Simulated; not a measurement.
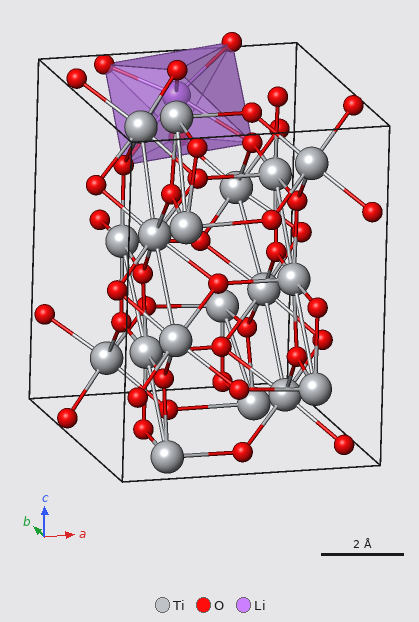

Fig. 1: The input geometry (polyhedral view of the cell of the calculation, seen slightly off an axis; polyhedra are completed across the faces of the cell). An atom can appear more than once, as a periodic image.

## Single-point calculation, with input and output: LiTi16O32 (part 1 of 2)

System: LiTi16O32 (defect cell, 49 atoms in the cell).
Method: DFT PBE, scalar-relativistic, plane waves, PAW, spin-polarised.

The structure derives from a Materials Project entry.

## Log
```
Warning: the band count 212 (scf.n_extra_bands) hosts the net moment |M| = 0.3600 μB (N_el = 387) but caps the reachable moment at 2·n_bands − N_el = 37.0000 μB, below the 243 bands that the automatic rule leaves for it — a moment growing past the seed, or the majority channel's smearing tail, pins there with fewer empty majority states than that count leaves; raise or omit scf.n_extra_bands unless the cap is intended
Warning: checkpoint.read: spin seed differs: saved 62198ffc805e…, current 1299e5a1368d…; the loaded state replaces the seed-built initial guess (but the starting_ns of a DFT+U solve that opens without the state's occupation matrices), so the run may converge into the producing seed's basin, or, where the symmetry group that follows from this deck's starting moments and starting_ns does not hold the saved magnetisation, lose that magnetisation at its first build. Where atoms have moved since the state was saved, this difference can also decide whether moments are moved with them. A self-consistent run of this deck without the state starts from its starting moments and, under a DFT+U term, its starting_ns
scf.n_extra_bands = 18 over 194 filled bands (N_el = 387.0): the run solves 212 bands
Engine: dft, aarch64-unknown-linux-gnu
Pseudopotentials: kind: paw
Pseudopotential: Ti, paw, valence charge 12, recommended cutoff 420 eV (normal), Ti.paw
Pseudopotential: O, paw, valence charge 6, recommended cutoff 420 eV (normal), O.paw
Pseudopotential: Li, paw, valence charge 3, recommended cutoff 420 eV (normal), Li.paw
Functional definition: PBE
  parameter kappa = 0.804
  parameter beta = 0.06672455060314922
  exchange = pbe_x(kappa = kappa, mu = beta*pi^2/3)
  correlation = pbe_c(beta = beta)
Crystal: 49 atoms, lattice volume = 514.090 Å³
Basis set: ecut = 420 eV, 10071 PW (Γ), exchange–correlation on 90×120×120 points (8 copies of the dense FFT grid, shifted against one another)
Bands: 212, of which v1, the nominal top of the filled ones, is band 194 counted from 1 (193 counted from 0)
Symmetry: 1 space group operations
Space group: P1 (ITA 1), of the structure as read, at distance tolerance 8.0e-5 Å
Magnetic group: BNS 1.1 (UNI 1), of the structure as read, at distance tolerance 8.0e-5 Å
k-points: 8
Non-local potential: Ti, projectors of the file, l = 0: 3, l = 1: 2, l = 2: 3, l = 3: 1
Non-local potential: O, projectors of the file, l = 0: 2, l = 1: 2, l = 2: 1
Non-local potential: Li, projectors of the file, l = 0: 3, l = 1: 2, l = 2: 1
PAW form: soft (Blöchl's): semilocal exchange-correlation on the pseudo side does not see the compensation charge
PAW one-centre angular grid: Ti, 590 points (default); XC on 64 Gauss nodes
PAW one-centre angular grid: O, 110 points (default); XC on 64 Gauss nodes
PAW one-centre angular grid: Li, 110 points (default); XC on 64 Gauss nodes
Initial density: read from a saved state, or passed on in memory by an earlier SCF of this step, an earlier step, the calling program or the single point that the run made first
Stability of the state it starts from, as read at its close in the collinear treatment: not read negative (Ritz values of 1 − χ₀K, real part plus size of imaginary part, from 0.089 to 0.10, by its mixing steps under no symmetry); its run was given moments
Starting moments: Σ|m| = 0.36 μB on 16 of 49 sites; this step starts from the density that it was given
Initial wavefunctions: pseudopotential atomic-orbital guess
Functional: x = pbe(κ = 0.804, μ = 0.2195149727645171), c = pbe(β = 0.06672455060314922)
iter 1 solved again at ethr=1.77e-8 eV; its pass at ethr=3.10e-3 eV (dr2=6.84e-5 eV) is discarded
SCF iter   1: F=—  HF=-58424.431359 eV  |F-HF|=—  |Δ(HF+E_count)|=         —  Δρ=4.68e-7 (↑4.68e-7 ↓4.38e-7)  dr2=4.04e-9  dr2_m=2.18e-10  M=0.466 μB ∫|m|=0.600 μB  β_m=0.30  ethr=1.77e-8  ⟨swp⟩=4.9  Hψ=24572  notcnv=0
eigensolver tolerance schedule: the retry pair's looser diagonalisation over-reported the residual by 16910.39 of it (diagonalisation noise at 0.11 of the residual, at the tolerance the schedule requests for it); recorded, not acted on — ethr = c·dr2/N_el stays at c = 1.0e-1
preconditioner: auto → Kerker (q_TF=auto, 2.602 Å⁻¹)  [metal: Δε(μ)=0.009 eV  Ē_g=8.848 eV  σ=0.050 eV  W_gap=0.11  n_scr=156 (ndim 8)  ℏωp=26.3 eV  f_vac=0.022  D(μ)=20.91/eV (n_scr^D=172)]
spin=Collinear: Kerker preconditioning applied to the charge; magnetization (m = ρ↑ − ρ↓) channel mixes plain (no charge-response kernel on spin).
SCF iter   2: F=-58424.431359 eV  HF=-58424.431359 eV  |F-HF|=8.73e-10  |Δ(HF+E_count)|=   5.30e-9  Δρ=2.82e-7 (↑2.82e-7 ↓2.46e-7)  dr2=1.37e-9  dr2_m=1.81e-10  M=0.466 μB ∫|m|=0.600 μB  ethr=1.04e-12  ⟨swp⟩=5.7  Hψ=9865  notcnv=0
SCF 1 converged in 2 iterations: F = -58424.431359 eV  dr2 = 1.37e-9
  greatest PAW one-centre occupation: 1.000 electrons in one spin orbital (limit 2), on the Li atom at site 48 (counted from 0), in its partial waves of l = 0
NSCF: frozen V_eff on 8 k-points
SCF converged after 2 iterations
Magnetization: 0.4657 μB (193.7328 up, 193.2672 down)
Absolute magnetization: 0.6004 μB (∫|ρ↑−ρ↓|, with the PAW one-centre terms)
Spin contamination: 0.0040 ħ² per cell (⟨S²⟩ above its minimum at these occupations)
Per-site moments (μB) at R_I (Å): [(0.029080598862735025, 0.7987422794814513), (0.021181656282194598, 0.7857328621404901), (0.02965384471790169, 0.792742530726578), (0.02113262737954896, 0.7771884792758649), (0.021531414784264454, 0.7771443136377758), (0.020813022568553937, 0.7853522572830944), (0.028978180668776908, 0.7926119167936799), (0.02944452349771685, 0.7976544068001878), (0.018908728374383288, 0.780404866333784), (0.015720986262306193, 0.7704018586267234), (0.020939892351678372, 0.79151351016311), (0.020347783301822037, 0.7803835568531104), (0.018542224079842032, 0.7797509513495354), (0.021295321093739605, 0.7912783162239805), (0.015947210730943004, 0.7701970147738795), (0.02003948634402752, 0.7805434614812496), (-0.001825884030170245, 0.7965652005089124), (-0.0011681674378076288, 0.7462249844151256), (-0.0025130141907968254, 0.79151351016311), (-0.0021671967665156896, 0.7976544068001878), (-0.001964409963853042, 0.7903436605703291), (-0.001614649342548058, 0.7797509513495354), (-0.001935459096368021, 0.7977687596531811), (-0.0018101858241384562, 0.7792683112185097), (-0.0017176197738857034, 0.7701970147738795), (-0.002183046398782627, 0.7853522572830944), (-0.002260369099801675, 0.8012623761575137), (-0.0016771399102667197, 0.792742530726578), (-0.0019051064624731344, 0.8057337606863562), (-0.0017456614614116122, 0.7862054495623801), (-0.002010818014786255, 0.7771443136377758), (-0.001792307315247714, 0.7803835568531104), (-0.001900214620229248, 0.8056472858199086), (-0.002013121439822058, 0.7771884792758649), (-0.0017569909990830135, 0.7861136630917797), (-0.0017754705854070196, 0.7805434614812496), (-0.0019529395582305476, 0.7904744147895079), (-0.0019501385201215222, 0.7987590246072511), (-0.001636054235848339, 0.780404866333784), (-0.001801584234339853, 0.7788598158018667), (-0.0021406583938497494, 0.7987422794814513), (-0.0011918980362418002, 0.746001031016638), (-0.0025634533588649996, 0.7912783162239805), (-0.0017959784146693177, 0.7973123850945639), (-0.0016574005762021206, 0.7926119167936799), (-0.0022268266783440666, 0.7857328621404901), (-0.0023046825900166954, 0.8013446742479723), (-0.001691840078069546, 0.7704018586267234), (2.701499582262992e-5, 0.746001031016638)]
Free energy (F): -58424.431359 eV
Harris-Foulkes:  -58424.431359 eV  (|F-HF|=8.73e-10)
Internal energy: -58424.405222 eV  (E = F + TS)
E sigma→0 (E₀):  -58424.418291 eV
Entropy (-TS):   -0.026137 eV (-0.533 meV/atom)
Fermi energy:    10.842755 eV
--- Per-component energies (eV) ---
  E_band       = -3271.936023
  E_kinetic    = 9987.199403
  E_local      = -25027.279759  (includes V_loc(G=0)·N_el)
  E_nonlocal   = 1544.144683
  E_hartree    = 9523.358495
  E_xc         = -3950.490363
  E_vxc        = -5003.230504  (∫ρ·V_xc dr)
  E_paw        = -21797.533967  (= ΣΔE_a)
  E_vpaw       = -3819.568534  (= ΣTr[D̂ρ^β])
  E_aug_tail   = 0.080880  (compensation charges beyond the density's cutoff)
  E_ewald      = -28703.884594
  E_smearing   = -0.026137  (= −TS)
  E_closure    = -0.000000  (closes the sum)
  Σ components = -58424.431359   (vs F -58424.431359, Δ=0.00e0)
--- Forces (eV/Å), atoms counted from 1 ---
  atom   1  Ti     0.00459496    -0.00347323     0.00066309
  atom   2  Ti     0.00028453     0.01183648    -0.00331817
  atom   3  Ti    -0.00814166     0.00285981    -0.00165610
  atom   4  Ti     0.00625455    -0.00346253    -0.00373062
  atom   5  Ti     0.00376147     0.00229996     0.00919518
  atom   6  Ti     0.00447943    -0.01215928     0.00150398
  atom   7  Ti    -0.00358567    -0.00693895     0.00153916
  atom   8  Ti     0.00735523    -0.00080818     0.00068938
  atom   9  Ti     0.00303489     0.00254859     0.00777278
  atom  10  Ti     0.00187963    -0.00656535    -0.00997597
  atom  11  Ti     0.00987775    -0.00484458     0.01055025
  atom  12  Ti     0.00208793    -0.00098560    -0.00128018
  atom  13  Ti     0.00801952    -0.00537768    -0.00510714
  atom  14  Ti     0.00521420     0.01038196    -0.00789337
  atom  15  Ti     0.00218907     0.00794089     0.00403046
  atom  16  Ti     0.00148722    -0.00380774     0.00595761
  atom  17  O      0.00251092    -0.00378905     0.00863981
  atom  18  O     -0.00327520    -0.02661155    -0.01540756
  atom  19  O     -0.00087971    -0.00277945     0.00272453
  atom  20  O     -0.00391296    -0.00134783     0.00343526
  atom  21  O     -0.00492149     0.00022965     0.00267221
  atom  22  O      0.00644149     0.01399848    -0.01573132
  atom  23  O      0.00343822     0.00574325     0.00194324
  atom  24  O     -0.00179780    -0.00359046     0.00352683
  atom  25  O      0.00170011     0.00934759    -0.01188724
  atom  26  O      0.00022857     0.00203347    -0.00258457
  atom  27  O     -0.00856476     0.00620729     0.00475318
  atom  28  O     -0.00440510     0.00583112     0.01729092
  atom  29  O      0.00134077     0.00414031     0.00050000
  atom  30  O     -0.00712267    -0.00288308    -0.00092937
  atom  31  O      0.00221782    -0.01674915    -0.00197872
  atom  32  O      0.00046705    -0.00289185    -0.00502876
  atom  33  O     -0.00311608     0.01023499    -0.00134833
  atom  34  O      0.00465912     0.00396825    -0.00103619
  atom  35  O     -0.00643999    -0.00216734     0.00212061
  atom  36  O     -0.00321821     0.00588130     0.00283110
  atom  37  O     -0.00704480    -0.00580593    -0.00591151
  atom  38  O      0.00452674     0.00584086    -0.00034854
  atom  39  O      0.00521742    -0.00764075     0.01012649
  atom  40  O      0.00205035    -0.00478569    -0.00077019
  atom  41  O     -0.00506272     0.00063299    -0.00123558
  atom  42  O      0.00194515     0.03175202     0.01498890
  atom  43  O      0.00077949     0.00262660    -0.01055341
  atom  44  O     -0.00265866    -0.00028674    -0.00259556
  atom  45  O     -0.00159073    -0.00232862    -0.00929079
  atom  46  O      0.00040316     0.00065793    -0.00428864
  atom  47  O     -0.01362431    -0.00637127    -0.01179627
  atom  48  O     -0.00174025    -0.00640937     0.01871545
  atom  49  Li    -0.00736298    -0.00213379    -0.00048346
  max |Σ_I F_I| component: 1.90e-5 eV/Å
--- Band table (eV; the first three rows and the last of 16) ---
  k-point 0 ↑: bands = ["-47.9746", "-47.9729", "-47.9559", "-47.9542", "-47.9404", "-47.9394", "-47.9367", "-47.9359", "-47.9341", "-47.9327", "-47.9112", "-47.9100", "-47.8957", "-47.8946", "-47.7977", "-47.7972", "-34.0500", "-24.4798", "-24.4787", "-24.4636", "-24.4629", "-24.3008", "-24.2972", "-24.2890", "-24.2856", "-24.2793", "-24.2724", "-24.2710", "-24.2673", "-24.2667", "-24.2624", "-24.2557", "-24.2538", "-24.2125", "-24.2103", "-24.2009", "-24.1990", "-24.1789", "-24.1766", "-24.1729",
      "-24.1720", "-24.1552", "-24.1543", "-24.1462", "-24.1435", "-24.1357", "-24.1348", "-24.1333", "-24.1317", "-24.1234", "-24.1183", "-24.1128", "-24.1100", "-24.1091", "-24.1080", "-24.0908", "-24.0896", "-24.0564", "-24.0551", "-24.0522", "-24.0509", "-24.0282", "-24.0274", "-24.0140", "-24.0103", "-9.2343", "-8.6118", "-8.6035", "-8.4662", "-8.4392", "-8.4239", "-8.4187", "-8.1044", "-7.9890", "-7.9820", "-7.9651", "-7.9567", "-7.9437", "-7.9405", "-7.9040",
      "-7.8715", "-7.8640", "-7.8351", "-7.8343", "-7.8082", "-7.8056", "-7.7581", "-7.7518", "-7.7300", "-7.7165", "-7.7081", "-7.6992", "-7.6954", "-7.5913", "-7.5443", "-7.4792", "-7.4397", "3.2329", "3.4737", "3.4771", "3.6966", "4.0114", "4.0538", "4.0570", "4.0987", "4.1129", "4.2324", "4.2478", "4.3191", "4.3315", "4.3811", "4.3844", "4.4087", "4.4460", "4.4911", "4.5033", "4.5331", "4.6339", "4.6643", "4.6805",
      "4.7275", "4.7729", "4.8844", "4.8999", "5.0370", "5.0910", "5.1216", "5.1600", "5.1766", "5.2186", "5.2386", "5.2852", "5.3021", "5.3125", "5.3738", "5.4055", "5.4707", "5.5298", "5.6061", "5.7615", "5.8195", "5.9170", "5.9983", "6.0232", "6.0415", "6.0446", "6.0493", "6.1037", "6.1103", "6.1629", "6.2070", "6.2256", "6.2556", "6.3444", "6.3662", "6.4229", "6.4650", "6.5401", "6.6094", "6.6572",
      "6.7112", "6.7545", "6.9159", "6.9985", "7.0409", "7.1272", "7.1428", "7.2145", "7.2186", "7.2413", "7.3109", "7.3394", "7.4091", "7.4999", "7.5447", "7.5520", "7.5605", "7.5807", "7.6101", "7.6613", "7.6908", "7.7022", "7.7548", "8.0079", "8.0559", "8.0976", "8.1146", "8.1457", "8.1675", "8.2067", "8.2585", "8.2959", "8.7934", "10.7840", "10.8053", "10.8859", "11.0903", "11.1671", "11.1715", "11.1941",
      "11.2094", "11.3116", "11.3180", "11.3844", "11.3905", "11.4098", "11.4235", "11.5324", "11.5484", "11.5807", "11.6159", "11.6174"]
```

Timing: the run behind this (49 atoms in its input, 2 SCF iterations) took 3.8 min (wall time) on 4 threads of Arm Neoverse V2, with a peak memory of 4.4 GiB. Command: `dft run input.yaml --threads 4 --pin off --max-ram 10240MiB --backend cpu --events-out ev --progress --plain --runs-dir out`. The machine was shared, so the time is rough. The program was a development build.
